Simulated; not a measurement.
# SiH₄ (singlet): one geometry, many settings at distance H1–H2 along a hydrogen transfer = 0.745 Å

Aim: run SiH₄ (singlet) at one geometry under a spread of methods and options, and see what each costs and gives.

Program: an electronic-structure code, Gaussian basis. Level of theory: the settings change from run to run. These are calculated values, not measurements.

11 further runs of the same task are left out: 1 that didn't finish, 10 set aside as unsound or not needed.

## Step 1: The geometry

The geometry derives from fragments relaxed apart (PBE0/def2-TZVP) and kept rigid, so it is no stationary point. A hydrogen atom is moved between rigid fragments.

5 atoms, charge 0, spin multiplicity 1.

Atoms are counted from 1 here; the program's logs count them from 0.

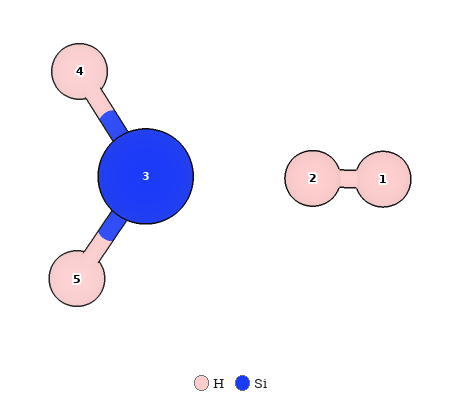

The geometry (hydrogen pink, silicon blue); atoms are numbered from 1 in the order of the file.

## Step 2: CASCI(2,2)/6-31G

in.yaml reads:

```yaml
crystal:
  periodic: [false, false, false]
  atoms:
    - {symbol: H, position_ang: [-2.419885, 0.054876, 0.000000]}
    - {symbol: H, position_ang: [-1.674885, 0.054876, 0.000000]}
    - {symbol: Si, position_ang: [0.096115, 0.054876, 0.000000]}
    - {symbol: H, position_ang: [0.708296, -0.819409, 1.090012]}
    - {symbol: H, position_ang: [0.708296, -0.819409, -1.090012]}
basis:
  gaussian: {orbitals: 6-31G}
correlation: {active_space: {window: {electrons: 2, orbitals: 2}, fixed_orbitals: true}}
accuracy: high
output: {forces: true}
```

On the command line:

```bash
dft run in.yaml --threads 1 --pin off --events-out ev --progress --plain --max-ram 2393MiB
```

The log of the run:

```text
Functional definition: HF
  name "HF"
  cite "Fock, Z. Phys. 61, 126 (1930) doi:10.1007/BF01340294"
  parent pbe
  exchange = exact_x
  correlation = 0
465 factors; integrals over basis functions are off by at most 4.2e-9 eV
mean field evaluation 1: about -7919.7622 eV, gradient 8.3e0 eV
mean field evaluation 2: about -7919.7625 eV, gradient 8.3e0 eV
mean field evaluation 4: about -7920.1643 eV, gradient 3.7e-1 eV
mean field evaluation 8: about -7920.1657 eV, gradient 5.9e-7 eV
mean field -7920.16566545 eV, -291.0607197240 hartree, gradient 1.2e-8 eV, S^2 0.000000; 0 other end points of the search recorded, 0 dependent functions left out
reference -7920.16566545 eV, -291.0607197240 hartree; 9, 9 occupied and 12, 12 virtual orbitals, 465 factors
state -7920.27529305 eV, -291.0647484642 hartree
the calculation of the forces begins
mean field evaluation 16: about -7920.1657 eV, gradient 1.2e-8 eV
Total energy: -7920.27529305 eV, -291.0647484642 hartree
Atom 0 at    -2.419885     0.054876     0.000000 Å, force    -0.706052    -0.513583     0.000000 eV/Å
Atom 1 at    -1.674885     0.054876     0.000000 Å, force    -1.416677     0.066386     0.000000 eV/Å
Atom 2 at     0.096115     0.054876     0.000000 Å, force     3.031777     1.067663     0.000000 eV/Å
Atom 3 at     0.708296    -0.819409     1.090012 Å, force    -0.454524    -0.310233     0.325239 eV/Å
Atom 4 at     0.708296    -0.819409    -1.090012 Å, force    -0.454524    -0.310233    -0.325239 eV/Å
Dipole moment:    -0.186286    -0.136384    -0.000000 e Å
```

Run time: 0.33 s. Hardware: 1 thread of Arm Neoverse V1, shared host.

From the report: 4 determinants; active occupations 1.97, 0.03.

## Step 3: NEVPT2(2,8)/def2-SVP

Changes to in.yaml since step 2:

```diff
@@ -9,5 +9,3 @@
 basis:
-  gaussian: {orbitals: 6-31G}
-correlation: {active_space: {window: {electrons: 2, orbitals: 2}, fixed_orbitals: true}}
-accuracy: high
-output: {forces: true}
+  gaussian: {orbitals: def2-SVP}
+correlation: {method: sc_nevpt2, electrons: all, active_space: {window: {electrons: 2, orbitals: 8}, states: [{multiplicity: 1, weights: [1, 1, 1]}], root: 0}}
```

The command is unchanged.

The log of the run:

```text
Functional definition: HF
  name "HF"
  cite "Fock, Z. Phys. 61, 126 (1930) doi:10.1007/BF01340294"
  parent pbe
  exchange = exact_x
  correlation = 0
611 factors; integrals over basis functions are off by at most 2.5e-7 eV
mean field evaluation 1: about -7918.4760 eV, gradient 9.5e0 eV
mean field evaluation 2: about -7918.4760 eV, gradient 9.5e0 eV
mean field evaluation 4: about -7918.9952 eV, gradient 5.0e-1 eV
mean field evaluation 8: about -7918.9979 eV, gradient 2.7e-6 eV
mean field -7918.99794511 eV, -291.0178067932 hartree, gradient 3.3e-6 eV, S^2 0.000000; 0 other end points of the search recorded, 0 dependent functions left out; unrestricted orbitals would lower it
reference -7918.99794511 eV, -291.0178067932 hartree; 9, 9 occupied and 29, 29 virtual orbitals, 611 factors
state -7919.57728185 eV, -291.0390970258 hartree
state -7916.82119940 eV, -290.9378128639 hartree
state -7913.68606586 eV, -290.8225988314 hartree
state -7919.57728185 eV, -291.0390970258 hartree; corrected -7922.68028430 eV, -291.1531302625 hartree
state -7916.82119940 eV, -290.9378128639 hartree; corrected -7920.11720943 eV, -291.0589389984 hartree
state -7913.68606586 eV, -290.8225988314 hartree; corrected -7916.97967836 eV, -290.9436368580 hartree
Total energy: -7922.68028430 eV, -291.1531302625 hartree
```

Run time: 1.4 s. Hardware: 1 thread of Arm Neoverse V1, shared host.

From the report: 40 determinants; active occupations (of the averaged states) 1.00, 0.94, 0.03, 0.01, 0.01, 0.00, 0.00, 0.00.

## Step 4: HF/cc-pVDZ

Changes to in.yaml since step 3:

```diff
@@ -9,3 +9,6 @@
 basis:
-  gaussian: {orbitals: def2-SVP}
-correlation: {method: sc_nevpt2, electrons: all, active_space: {window: {electrons: 2, orbitals: 8}, states: [{multiplicity: 1, weights: [1, 1, 1]}], root: 0}}
+  gaussian: {orbitals: cc-pVDZ}
+magnetization: {spin_polarized: true, initial_magnetization: 0}
+hamiltonian: {xc: hf}
+accuracy: high
+output: {forces: true, orbitals: {seedname: orbitals}}
```

Same command.

The log of the run:

```text
Functional definition: HF
  name "HF"
  cite "Fock, Z. Phys. 61, 126 (1930) doi:10.1007/BF01340294"
  parent pbe
  exchange = exact_x
  correlation = 0
788 factors; integrals over basis functions are off by at most 3.4e-9 eV
mean field evaluation 1: about -7920.9994 eV, gradient 6.7e0 eV
mean field evaluation 2: about -7921.0038 eV, gradient 6.7e0 eV
mean field evaluation 4: about -7921.5346 eV, gradient 3.5e-1 eV
mean field evaluation 8: about -7921.5370 eV, gradient 8.6e-4 eV
mean field evaluation 16: about -7921.6046 eV, gradient 1.2e-1 eV
mean field evaluation 32: about -7918.1693 eV, gradient 6.7e0 eV
mean field evaluation 64: about -7921.5370 eV, gradient 3.2e-6 eV
mean field -7921.60628620 eV, -291.1136615603 hartree, gradient 2.8e-8 eV, S^2 0.354630; 2 other end points of the search recorded, 0 dependent functions left out
the calculation of the forces begins
reference -7921.60628620 eV, -291.1136615603 hartree; 9, 9 occupied and 29, 29 virtual orbitals, 788 factors
Total energy: -7921.60628620 eV, -291.1136615603 hartree
Atom 0 at    -2.419885     0.054876     0.000000 Å, force    -1.637929    -0.471607    -0.000000 eV/Å
Atom 1 at    -1.674885     0.054876     0.000000 Å, force    -0.485132     0.178356     0.000000 eV/Å
Atom 2 at     0.096115     0.054876     0.000000 Å, force     3.153776     0.243522    -0.000000 eV/Å
Atom 3 at     0.708296    -0.819409     1.090012 Å, force    -0.515358     0.024865     0.175366 eV/Å
Atom 4 at     0.708296    -0.819409    -1.090012 Å, force    -0.515358     0.024865    -0.175366 eV/Å
Dipole moment:    -0.176037    -0.016121     0.000000 e Å
```

It took 0.84 s on 1 thread of Arm Neoverse V1, shared host.

From the report: ⟨S²⟩ of the determinant 0.355 (pure singlet: 0.00).

## Step 5: CASSCF(8,5)/6-31G

Changes to in.yaml since step 4:

```diff
@@ -9,6 +9,3 @@
 basis:
-  gaussian: {orbitals: cc-pVDZ}
-magnetization: {spin_polarized: true, initial_magnetization: 0}
-hamiltonian: {xc: hf}
-accuracy: high
-output: {forces: true, orbitals: {seedname: orbitals}}
+  gaussian: {orbitals: 6-31G}
+correlation: {active_space: {window: {electrons: 8, orbitals: 5}}}
```

The command is unchanged.

The log of the run:

```text
Functional definition: HF
  name "HF"
  cite "Fock, Z. Phys. 61, 126 (1930) doi:10.1007/BF01340294"
  parent pbe
  exchange = exact_x
  correlation = 0
268 factors; integrals over basis functions are off by at most 9.2e-4 eV
mean field evaluation 1: about -7919.7623 eV, gradient 8.3e0 eV
mean field evaluation 2: about -7919.7625 eV, gradient 8.3e0 eV
mean field evaluation 4: about -7920.1642 eV, gradient 3.7e-1 eV
mean field evaluation 8: about -7920.1656 eV, gradient 1.1e-6 eV
mean field -7920.16563881 eV, -291.0607187452 hartree, gradient 2.9e-6 eV, S^2 0.000000; 0 other end points of the search recorded, 0 dependent functions left out
reference -7920.16563881 eV, -291.0607187452 hartree; 9, 9 occupied and 12, 12 virtual orbitals, 268 factors
state -7920.66180823 eV, -291.0789526349 hartree
2 active orbitals were swapped for others, from the solution at -7920.62520665 eV, -291.0776075519 hartree to that at -7920.66180823 eV, -291.0789526349 hartree; typed "places" are swapped only where nearly empty or full, and so, without "given_window_search", are "orbital_numbers", "shells" and a window whose orbitals a file names under [Active]
Total energy: -7920.66180823 eV, -291.0789526349 hartree
```

Run time: 0.54 s. Hardware: 1 thread of Arm Neoverse V1, shared host.

From the report: 25 determinants; active occupations 2.00, 2.00, 2.00, 1.98, 0.02.

## Step 6: CISD/6-31G*

Changes to in.yaml since step 5:

```diff
@@ -9,3 +9,4 @@
 basis:
-  gaussian: {orbitals: 6-31G}
-correlation: {active_space: {window: {electrons: 8, orbitals: 5}}}
+  gaussian: {orbitals: "6-31G*"}
+correlation: {active_space: {ras: {orbitals: [4, 0, 18], electrons: 8, max_holes: 2, max_particles: 2}, fixed_orbitals: true}}
+output: {forces: true}
```

Launched as before.

The log of the run:

```text
Functional definition: HF
  name "HF"
  cite "Fock, Z. Phys. 61, 126 (1930) doi:10.1007/BF01340294"
  parent pbe
  exchange = exact_x
  correlation = 0
293 factors; integrals over basis functions are off by at most 9.4e-4 eV
mean field evaluation 1: about -7920.4882 eV, gradient 9.3e0 eV
mean field evaluation 2: about -7920.4900 eV, gradient 9.3e0 eV
mean field evaluation 4: about -7920.9716 eV, gradient 4.6e-1 eV
mean field evaluation 8: about -7920.9733 eV, gradient 3.7e-5 eV
mean field -7920.97326787 eV, -291.0903985658 hartree, gradient 2.7e-6 eV, S^2 0.000000; 0 other end points of the search recorded, 0 dependent functions left out
reference -7920.97326787 eV, -291.0903985658 hartree; 9, 9 occupied and 18, 18 virtual orbitals, 293 factors
state -7924.12166391 eV, -291.2060999863 hartree
the calculation of the forces begins
Total energy: -7924.12166391 eV, -291.2060999863 hartree
Atom 0 at    -2.419885     0.054876     0.000000 Å, force    -1.175850    -0.500639    -0.000000 eV/Å
Atom 1 at    -1.674885     0.054876     0.000000 Å, force    -0.739346     0.086635     0.000000 eV/Å
Atom 2 at     0.096115     0.054876     0.000000 Å, force     2.837824     0.903301    -0.000000 eV/Å
Atom 3 at     0.708296    -0.819409     1.090012 Å, force    -0.461314    -0.244648     0.119410 eV/Å
Atom 4 at     0.708296    -0.819409    -1.090012 Å, force    -0.461314    -0.244648    -0.119410 eV/Å
Dipole moment:    -0.183524    -0.103016    -0.000000 e Å
```

Run time: 0.51 s. Hardware: 1 thread of Arm Neoverse V1, shared host.

From the report: 3,727 determinants.

## Step 7: CISD/def2-TZVP

Changes to in.yaml since step 6:

```diff
@@ -9,4 +9,4 @@
 basis:
-  gaussian: {orbitals: "6-31G*"}
-correlation: {active_space: {ras: {orbitals: [4, 0, 18], electrons: 8, max_holes: 2, max_particles: 2}, fixed_orbitals: true}}
+  gaussian: {orbitals: def2-TZVP}
+correlation: {active_space: {ras: {orbitals: [4, 0, 52], electrons: 8, max_holes: 2, max_particles: 2}, fixed_orbitals: true}}
 output: {forces: true}
```

Launched as before.

The log of the run:

```text
Functional definition: HF
  name "HF"
  cite "Fock, Z. Phys. 61, 126 (1930) doi:10.1007/BF01340294"
  parent pbe
  exchange = exact_x
  correlation = 0
418 factors; integrals over basis functions are off by at most 1.1e-3 eV
mean field evaluation 1: about -7921.2394 eV, gradient 1.0e1 eV
mean field evaluation 2: about -7921.2425 eV, gradient 1.0e1 eV
mean field evaluation 4: about -7921.8483 eV, gradient 6.7e-1 eV
mean field evaluation 8: about -7921.8509 eV, gradient 3.5e-3 eV
mean field -7921.85091537 eV, -291.1226515163 hartree, gradient 3.3e-6 eV, S^2 0.000000; 0 other end points of the search recorded, 0 dependent functions left out
reference -7921.85091537 eV, -291.1226515163 hartree; 9, 9 occupied and 52, 52 virtual orbitals, 418 factors
state -7926.30165545 eV, -291.2862131977 hartree
the calculation of the forces begins
Total energy: -7926.30165545 eV, -291.2862131977 hartree
Atom 0 at    -2.419885     0.054876     0.000000 Å, force    -1.072283    -0.548176    -0.000000 eV/Å
Atom 1 at    -1.674885     0.054876     0.000000 Å, force    -0.671394     0.180419     0.000000 eV/Å
Atom 2 at     0.096115     0.054876     0.000000 Å, force     2.786786     0.609050    -0.000000 eV/Å
Atom 3 at     0.708296    -0.819409     1.090012 Å, force    -0.521554    -0.120646    -0.017166 eV/Å
Atom 4 at     0.708296    -0.819409    -1.090012 Å, force    -0.521554    -0.120646     0.017166 eV/Å
Dipole moment:    -0.198399    -0.041600     0.000000 e Å
```

Wall time 3.8 s (1 thread of Arm Neoverse V1, shared host); peak memory 0.36 GiB.

From the report: 30,341 determinants.

## Step 8: The runs in one table

Where basis and cores are those of an earlier RCCSDTQ/6-31G run (-7922.7309 eV), and the state is the same kind, the miss against it is given.

| level | correlated | functions | energy (eV) | from RCCSDTQ (meV) | time |
| --- | --- | --- | --- | --- | --- |
| CASCI(2,2)/6-31G |  | 21 | -7920.2753 | 2455.6 | 0.33 s |
| NEVPT2(2,8)/def2-SVP (lowest root of an average) | all | 38 | -7922.6803 |  | 1.4 s |
| HF/cc-pVDZ |  | 38 | -7921.6063 |  | 0.84 s |
| CASSCF(8,5)/6-31G |  | 21 | -7920.6618 | 2069.1 | 0.54 s |
| CISD/6-31G* | valence | 27 | -7924.1217 |  | 0.51 s |
| CISD/def2-TZVP | outside noble gas | 61 | -7926.3017 |  | 3.8 s |

## Step 9: Summary of results

```
quantity                     value
    runs                         6
quickest  CASCI(2,2)/6-31G, 0.33 s
 slowest     CISD/def2-TZVP, 3.8 s
```

**Reading.** Total energies in different bases, with other cores or another treatment of relativity can't be set against each other. CISD/def2-TZVP took 12 times as long as CASCI(2,2)/6-31G; the jobs differ in more than the method. Hartree-Fock, CASSCF and CASCI lack dynamic correlation by design.
